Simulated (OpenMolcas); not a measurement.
# Nd²⁺ among point charges: CASSCF levels and susceptibility

How does a field of 3 point charges split the states of Nd²⁺, and what χT follows?

The numbers are computed with OpenMolcas 26.06 (state-averaged CASSCF, spin-orbit coupling by RASSI with atomic mean-field integrals), except any that are marked as measured or tabulated.

### 1 The atom as given

* Species: Nd²⁺ (neodymium, Z = 60, 58 electrons)
* Basis: ANO-RCC-VTZP [8s7p5d3f2g1h], 104 functions
* Scalar Hamiltonian: DKH2, point nucleus
* Inactive shells: 1s 2s 2p 3s 3p 3d 4s 4p 4d 5s 5p
* Active space: 4 electrons in 7 orbitals (4f)
* Some configurations of this space: 4f4
* Orbitals: optimised for the highest spin of each parity, averaged over all roots

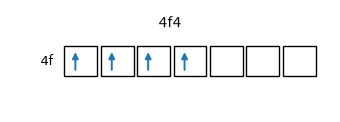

Outer shells as boxes.

The ion sits among 3 point charges of -2 e arranged as a planar triangle (D3h), 2.92 Å from the ion.

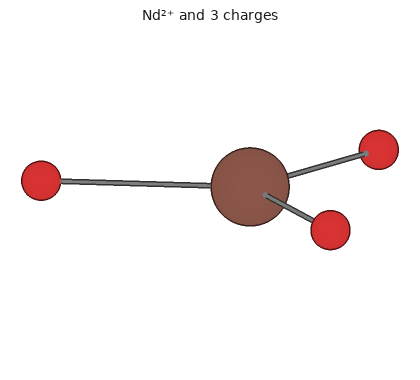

The ion and the point charges (red).

Each step is its own input file, run in one work folder so that later steps find the files of earlier ones. Labels, J, g values, rates, χT and fits are worked out afterwards by a script from the matrices that RASSI stores.

### 2 GATEWAY and SEWARD: basis and integrals

a.inp

```
&GATEWAY
Coord
1

Nd 0.0 0.0 0.0
Basis=ANO-RCC-VTZP
Group=NoSym
NoMove
AngMom=0.0 0.0 0.0
AMFI
XField
3 Angstrom 0
2.920000 0.000000 0.000000 -2.000000
-1.460000 2.528794 0.000000 -2.000000
-1.460000 -2.528794 0.000000 -2.000000
&SEWARD
```

Log:

```text
Basis set label: ND.ANO-RCC...8S7P5D3F2G1H.

      Electronic valence basis set:
      ------------------
      Associated Effective Charge  60.000000 au
      Associated Actual Charge     60.000000 au
      Nuclear Model: Point charge

      Shell  nPrim  nBasis  Cartesian Spherical Contaminant
         s      25       8        X
         p      22       7        X
         d      15       5                 X
         f      11       3                 X
         g       4       2                 X
         h       2       1                 X
                  Relativistic Douglas-Kroll-Hess integrals:
                    - DKH order of Hamiltonian: 2
                    - DKH order of Properties : 0
                  Atomic mean-field integrals
```

### 3 CASSCF: quintets, 35 roots

a.inp

```
&RASSCF
FileOrb=start.orb
Symmetry=1
Spin=5
nActEl=4 0 0
Inactive=27
Ras2=7
CIRoot=35 35 1
SDav=35
CIMx=300
Iter=120 100
PrWF=0.3
OrbListing=Nothing
MaxOrb=0
>>> COPY $Project.JobIph JOB001
```

start.orb holds the contracted functions of the basis, ordered by shell, or the orbitals of the step before.

Log:

```text
Wave function specifications:
      -----------------------------

      Number of closed shell electrons          54
      Number of electrons in active shells       4
      Max number of holes in RAS1 space          0
      Max nr of electrons in RAS3 space          0
      Number of inactive orbitals               27
      Number of active orbitals                  7
      Number of secondary orbitals              70
      Spin quantum number                      2.0
      State symmetry                             1
Orbital specifications:
      -----------------------

      Symmetry species                           1
                                                 a
      Frozen orbitals                            0
      Inactive orbitals                         27
      Active orbitals                            7
      RAS1 orbitals                              0
      RAS2 orbitals                              7
      RAS3 orbitals                              0
      Secondary orbitals                        70
      Deleted orbitals                           0
      Number of basis functions                104
      Number of CSFs                            35
      Number of root(s) required                35
      Iter CI   SX   CI       RASSCF       Energy    max ROT     max BLB   max BLB  Level Ln srch  Step   QN
          iter iter root      energy       change     param      element    value   shift minimum  type update
 Nr of preliminary CI iterations:   1
      Total energies have been shifted. Add                -9000.00 au
        1   1   14    0  -617.57242722    0.00E+00  -4.12E-02   24  37 1 -6.95E-02*  0.84   0.00    SX    NO
        2   1   12    0  -617.58744891   -1.50E-02*  8.38E-03   21  54 1 -2.97E-02*  0.74   0.00    SX    NO
        3   1   13    0  -617.59010397   -2.66E-03*  7.07E-03   26  47 1 -1.12E-02*  0.77   0.00    SX    NO
        4   1   12    0  -617.59072573   -6.22E-04*  5.16E-03   26  47 1 -6.55E-03*  0.75   0.00    SX    NO
        5   1   12    0  -617.59091198   -1.86E-04*  7.43E-03   26  47 1 -3.91E-03*  0.76   1.21    QN   YES
        6   1   11    0  -617.59101358   -1.02E-04*  5.07E-03   22  55 1  1.38E-03*  0.76   1.70    LS   YES
        7   1   11    0  -617.59103417   -2.06E-05*  3.13E-03   26  39 1 -1.47E-03*  0.76   1.02    QN   YES
        8   1   11    0  -617.59105356   -1.94E-05*  4.63E-03   26  47 1  9.78E-04*  0.76   2.50    LS   YES
        9   1   11    0  -617.59106784   -1.43E-05*  4.52E-03   23  56 1 -1.11E-03*  0.75   1.33    QN   YES
       10   1   11    0  -617.59107757   -9.73E-06*  3.34E-03   20  53 1 -5.81E-04*  0.76   1.75    LS   YES
       11   1   11    0  -617.59107974   -2.17E-06* -1.31E-03   24  49 1 -7.13E-04*  0.76   1.01    QN   YES
       12   1   10    0  -617.59108233   -2.59E-06* -1.63E-03   26  64 1 -3.17E-04*  0.76   2.25    LS   YES
       13   1   10    0  -617.59108349   -1.15E-06* -8.20E-04   23  56 1  3.56E-04*  0.76   1.00    QN   YES
       14   1    9    0  -617.59108401   -5.20E-07* -6.96E-04   24  49 1  1.31E-04*  0.76   1.85    LS   YES
       15   1    8    0  -617.59108415   -1.39E-07* -2.86E-04   23  56 1 -1.34E-04*  0.76   1.00    QN   YES
       16   1    8    0  -617.59108429   -1.42E-07* -3.96E-04   25  51 1  7.75E-05   0.76   2.39    LS   YES
       17   1    8    0  -617.59108436   -7.24E-08*  1.93E-04   27  46 1 -6.27E-05   0.76   1.01    QN   YES
       18   1    8    0  -617.59108439   -2.98E-08*  2.89E-04   34  49 1 -3.37E-05   0.76   2.50    LS   YES
       19   1    7    0  -617.59108441   -2.16E-08*  1.45E-04   27  43 1 -2.46E-05   0.76   1.28    QN   YES
       20   1    7    0  -617.59108442   -1.03E-08*  1.68E-04   24  36 1 -1.86E-05   0.76   1.97    QN   YES
       21   1    7    0  -617.59108443   -7.40E-09   6.61E-05   30  47 1  9.84E-06   0.76   1.34    QN   YES
      Convergence after 21 iterations
       22   1    7    0  -617.59108443   -2.47E-09   6.61E-05   27  43 1  9.17E-06   0.76   1.34    QN   YES
      Natural orbitals and occupation numbers for root  1
      sym 1:   0.498568   0.500000   0.500000   1.000000   0.500000   0.500000   0.501432
      Natural orbitals and occupation numbers for root  2
      sym 1:   0.497651   0.499997   0.500010   0.999979   0.500010   0.499997   0.502356
      Natural orbitals and occupation numbers for root  3
      sym 1:   0.492378   0.000039   0.999961   0.492368   1.000000   0.507622   0.507632
::    RASSCF root number  1 Total energy:  -9617.65338504
::    RASSCF root number  2 Total energy:  -9617.65338502
::    RASSCF root number  3 Total energy:  -9617.65247327
::    RASSCF root number  4 Total energy:  -9617.65247327
::    RASSCF root number  5 Total energy:  -9617.65171412
::    RASSCF root number  6 Total energy:  -9617.65171412
::    RASSCF root number  7 Total energy:  -9617.65107849
::    RASSCF root number  8 Total energy:  -9617.65100020
::    RASSCF root number  9 Total energy:  -9617.65048648
::    RASSCF root number 10 Total energy:  -9617.65048648
::    RASSCF root number 11 Total energy:  -9617.65012176
::    RASSCF root number 12 Total energy:  -9617.65012176
::    RASSCF root number 13 Total energy:  -9617.64999382
::    RASSCF root number 14 Total energy:  -9617.59280357
::    RASSCF root number 15 Total energy:  -9617.59280357
::    RASSCF root number 16 Total energy:  -9617.59274985
::    RASSCF root number 17 Total energy:  -9617.59237198
::    RASSCF root number 18 Total energy:  -9617.59237198
::    RASSCF root number 19 Total energy:  -9617.59129119
::    RASSCF root number 20 Total energy:  -9617.58975592
::    RASSCF root number 21 Total energy:  -9617.58975269
::    RASSCF root number 22 Total energy:  -9617.55695052
::    RASSCF root number 23 Total energy:  -9617.55689979
::    RASSCF root number 24 Total energy:  -9617.55689979
::    RASSCF root number 25 Total energy:  -9617.55652434
::    RASSCF root number 26 Total energy:  -9617.55652434
::    RASSCF root number 27 Total energy:  -9617.55561625
::    RASSCF root number 28 Total energy:  -9617.55561625
::    RASSCF root number 29 Total energy:  -9617.55522289
::    RASSCF root number 30 Total energy:  -9617.55520144
```

### 4 CASSCF: triplets, 162 roots

a.inp

```
&RASSCF
FileOrb=start.orb
Symmetry=1
Spin=3
nActEl=4 0 0
Inactive=27
Ras2=7
CIRoot=162 162 1
SDav=210
CIMx=300
Iter=120 100
PrWF=0.3
OrbListing=Nothing
MaxOrb=0
CIOnly
>>> COPY $Project.JobIph JOB002
```

Log:

```text
Wave function specifications:
      -----------------------------

      Number of closed shell electrons          54
      Number of electrons in active shells       4
      Max number of holes in RAS1 space          0
      Max nr of electrons in RAS3 space          0
      Number of inactive orbitals               27
      Number of active orbitals                  7
      Number of secondary orbitals              70
      Spin quantum number                      1.0
      State symmetry                             1
Orbital specifications:
      -----------------------

      Symmetry species                           1
                                                 a
      Frozen orbitals                            0
      Inactive orbitals                         27
      Active orbitals                            7
      RAS1 orbitals                              0
      RAS2 orbitals                              7
      RAS3 orbitals                              0
      Secondary orbitals                        70
      Deleted orbitals                           0
      Number of basis functions                104
      Number of CSFs                           210
      Number of root(s) required               162
      Iter CI   SX   CI       RASSCF       Energy    max ROT     max BLB   max BLB  Level Ln srch  Step   QN
          iter iter root      energy       change     param      element    value   shift minimum  type update
 Nr of preliminary CI iterations:   1
        1   1    0    0 -9617.50984095    0.00E+00   0.00E+00   30  64 1 -8.14E-03*  0.00   0.00    SX    NO
      Natural orbitals and occupation numbers for root  1
      sym 1:   0.523122   0.596177   0.586683   0.595659   0.586683   0.596177   0.515499
      Natural orbitals and occupation numbers for root  2
      sym 1:   0.532240   0.581115   0.594354   0.584255   0.597582   0.598966   0.511488
      Natural orbitals and occupation numbers for root  3
      sym 1:   0.532310   0.595733   0.597689   0.591175   0.594225   0.577427   0.511440
::    RASSCF root number  1 Total energy:  -9617.58085905
::    RASSCF root number  2 Total energy:  -9617.58082008
::    RASSCF root number  3 Total energy:  -9617.58082008
::    RASSCF root number  4 Total energy:  -9617.58071394
::    RASSCF root number  5 Total energy:  -9617.58071394
::    RASSCF root number  6 Total energy:  -9617.58061628
::    RASSCF root number  7 Total energy:  -9617.58039392
::    RASSCF root number  8 Total energy:  -9617.58024910
::    RASSCF root number  9 Total energy:  -9617.58024910
::    RASSCF root number 10 Total energy:  -9617.57998654
::    RASSCF root number 11 Total energy:  -9617.57998654
::    RASSCF root number 12 Total energy:  -9617.57964120
::    RASSCF root number 13 Total energy:  -9617.57963536
::    RASSCF root number 14 Total energy:  -9617.57916874
::    RASSCF root number 15 Total energy:  -9617.57916874
::    RASSCF root number 16 Total energy:  -9617.56352066
::    RASSCF root number 17 Total energy:  -9617.56352066
::    RASSCF root number 18 Total energy:  -9617.56205111
::    RASSCF root number 19 Total energy:  -9617.56205111
::    RASSCF root number 20 Total energy:  -9617.56047737
::    RASSCF root number 21 Total energy:  -9617.56044960
::    RASSCF root number 22 Total energy:  -9617.55901861
::    RASSCF root number 23 Total energy:  -9617.55901861
::    RASSCF root number 24 Total energy:  -9617.55800578
::    RASSCF root number 25 Total energy:  -9617.55800578
::    RASSCF root number 26 Total energy:  -9617.55764435
::    RASSCF root number 27 Total energy:  -9617.55500693
::    RASSCF root number 28 Total energy:  -9617.55500693
::    RASSCF root number 29 Total energy:  -9617.55383002
::    RASSCF root number 30 Total energy:  -9617.55369513
```

CIOnly: the orbitals of an earlier block are kept, and only the CI is solved.

### 5 Reference wave functions, singlets, 162 roots

a.inp

```
&RASSCF
FileOrb=start.orb
Symmetry=1
Spin=1
nActEl=4 0 0
Inactive=27
Ras2=7
CIRoot=162 162 1
SDav=196
CIMx=300
Iter=120 100
PrWF=0.3
OrbListing=Nothing
MaxOrb=0
CIOnly
>>> COPY $Project.JobIph JOB003
```

Log:

```text
Wave function specifications:
      -----------------------------

      Number of closed shell electrons          54
      Number of electrons in active shells       4
      Max number of holes in RAS1 space          0
      Max nr of electrons in RAS3 space          0
      Number of inactive orbitals               27
      Number of active orbitals                  7
      Number of secondary orbitals              70
      Spin quantum number                      0.0
      State symmetry                             1
Orbital specifications:
      -----------------------

      Symmetry species                           1
                                                 a
      Frozen orbitals                            0
      Inactive orbitals                         27
      Active orbitals                            7
      RAS1 orbitals                              0
      RAS2 orbitals                              7
      RAS3 orbitals                              0
      Secondary orbitals                        70
      Deleted orbitals                           0
      Number of basis functions                104
      Number of CSFs                           196
      Number of root(s) required               162
      Iter CI   SX   CI       RASSCF       Energy    max ROT     max BLB   max BLB  Level Ln srch  Step   QN
          iter iter root      energy       change     param      element    value   shift minimum  type update
 Nr of preliminary CI iterations:   1
        1   1    0    0 -9617.44944003    0.00E+00   0.00E+00   30  64 1 -1.39E-02*  0.00   0.00    SX    NO
      Natural orbitals and occupation numbers for root  1
      sym 1:   0.367805   0.970897   0.416512   0.706467   0.416512   0.706467   0.415339
      Natural orbitals and occupation numbers for root  2
      sym 1:   0.400850   0.677345   0.209379   0.910646   0.740325   0.634074   0.427382
      Natural orbitals and occupation numbers for root  3
      sym 1:   0.486533   0.912026   0.729094   0.665732   0.214563   0.644306   0.347745
::    RASSCF root number  1 Total energy:  -9617.53934279
::    RASSCF root number  2 Total energy:  -9617.53920988
::    RASSCF root number  3 Total energy:  -9617.53920988
::    RASSCF root number  4 Total energy:  -9617.53882343
::    RASSCF root number  5 Total energy:  -9617.53882343
::    RASSCF root number  6 Total energy:  -9617.53834887
::    RASSCF root number  7 Total energy:  -9617.53797591
::    RASSCF root number  8 Total energy:  -9617.53728697
::    RASSCF root number  9 Total energy:  -9617.53728697
::    RASSCF root number 10 Total energy:  -9617.53625124
::    RASSCF root number 11 Total energy:  -9617.53625124
::    RASSCF root number 12 Total energy:  -9617.53501325
::    RASSCF root number 13 Total energy:  -9617.53500861
::    RASSCF root number 14 Total energy:  -9617.53352090
::    RASSCF root number 15 Total energy:  -9617.53352090
::    RASSCF root number 16 Total energy:  -9617.53165590
::    RASSCF root number 17 Total energy:  -9617.53165590
::    RASSCF root number 18 Total energy:  -9617.52470685
::    RASSCF root number 19 Total energy:  -9617.52470685
::    RASSCF root number 20 Total energy:  -9617.52293827
::    RASSCF root number 21 Total energy:  -9617.52293827
::    RASSCF root number 22 Total energy:  -9617.52269810
::    RASSCF root number 23 Total energy:  -9617.51675640
::    RASSCF root number 24 Total energy:  -9617.51675640
::    RASSCF root number 25 Total energy:  -9617.51482981
::    RASSCF root number 26 Total energy:  -9617.51472356
::    RASSCF root number 27 Total energy:  -9617.51268206
::    RASSCF root number 28 Total energy:  -9617.51268206
::    RASSCF root number 29 Total energy:  -9617.51120174
::    RASSCF root number 30 Total energy:  -9617.51120174
```

CIOnly: the orbitals of an earlier block are kept, and only the CI is solved.

(Continued in part 2 of 2.)

Run time: the OpenMolcas run behind this took 95 s (wall time) on one thread (processor not recorded).
